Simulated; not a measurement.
# Single-point calculation, with input and output: CH3F3SeTi

CH3F3SeTi, SMILES C[Se][Ti]([F])([F])[F], computed with RKS rPW86-PBE/pcseg-2.

The geometry comes from this level: PBE0-D4/def2-TZVP.

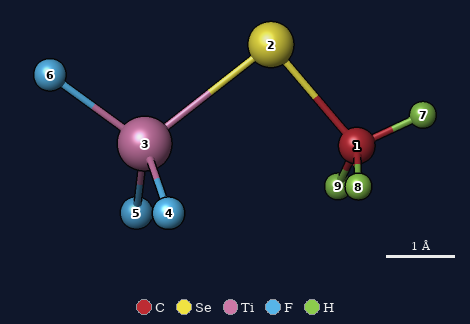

Fig. 1: The structure (ball-and-stick view, seen at a tilt; atoms are numbered from 1 in the order of the input). Sticks mark near contacts. Bond lengths as drawn: C–H 1.09 Å, C–Se 1.97 Å, F–Ti 1.74 to 1.75 Å and Se–Ti 2.39 Å.

Input file
```yaml
crystal:
  periodic: [false, false, false]
  atoms:
    - {symbol: C, position_ang: [1.115976, -0.873829, 0.748391]}
    - {symbol: Se, position_ang: [1.263603, 0.874934, -0.141029]}
    - {symbol: Ti, position_ang: [-1.046628, 0.904354, -0.746847]}
    - {symbol: F, position_ang: [-1.985151, 0.773724, 0.725786]}
    - {symbol: F, position_ang: [-1.361772, -0.521660, -1.713125]}
    - {symbol: F, position_ang: [-1.318805, 2.394367, -1.607632]}
    - {symbol: H, position_ang: [2.110180, -1.107026, 1.124639]}
    - {symbol: H, position_ang: [0.414809, -0.812613, 1.578045]}
    - {symbol: H, position_ang: [0.807787, -1.632240, 0.031770]}
basis:
  gaussian: {orbitals: pcseg-2}
hamiltonian: {xc: {name: rPW86-PBE}}
```

Run as:
```bash
dft run in.yaml --threads 4 --pin off --events-out ev --progress --plain --max-ram 11315MiB
```

Output
```
Functional definition: rPW86-PBE
  name "rPW86-PBE"
  cite "Murray, Lee & Langreth, J. Chem. Theory Comput. 5, 2754 (2009) doi:10.1021/ct900365q"
  cite "Perdew, Burke & Ernzerhof, Phys. Rev. Lett. 77, 3865 (1996) doi:10.1103/PhysRevLett.77.3865"
  parent pbe
  exchange = rpw86_x
  correlation = pbe_c
1588 factors; their error is unknown
mean field evaluation 1: about -97753.7427 eV, gradient 9.0e1 eV
mean field evaluation 2: about -97666.3843 eV, gradient 2.5e2 eV
mean field evaluation 4: about -97753.6503 eV, gradient 8.8e1 eV
mean field evaluation 8: about -97768.2532 eV, gradient 2.4e0 eV
mean field evaluation 16: about -97768.2029 eV, gradient 4.5e-3 eV
mean field -97768.20292720 eV, -3592.9151879065 hartree, gradient 5.1e-5 eV, S^2 0.000000; 0 other end points of the search recorded, 0 dependent functions left out
reference -97768.20304212 eV, -3592.9151921297 hartree; 46, 46 occupied and 215, 215 virtual orbitals, 1588 factors
Total energy: -97768.20304212 eV, -3592.9151921297 hartree
```

Key numbers

| quantity | value |
| --- | --- |
| outcome | converged |
| total energy | −97768.2030 eV |
| SCF solution under orbital rotations | stable |
| hardware | 4 threads of Arm Neoverse V1, 23 GiB of memory available, shared host |
| wall time | 9.5 s (CPU time 36 s) |
| peak memory | 0.51 GiB |
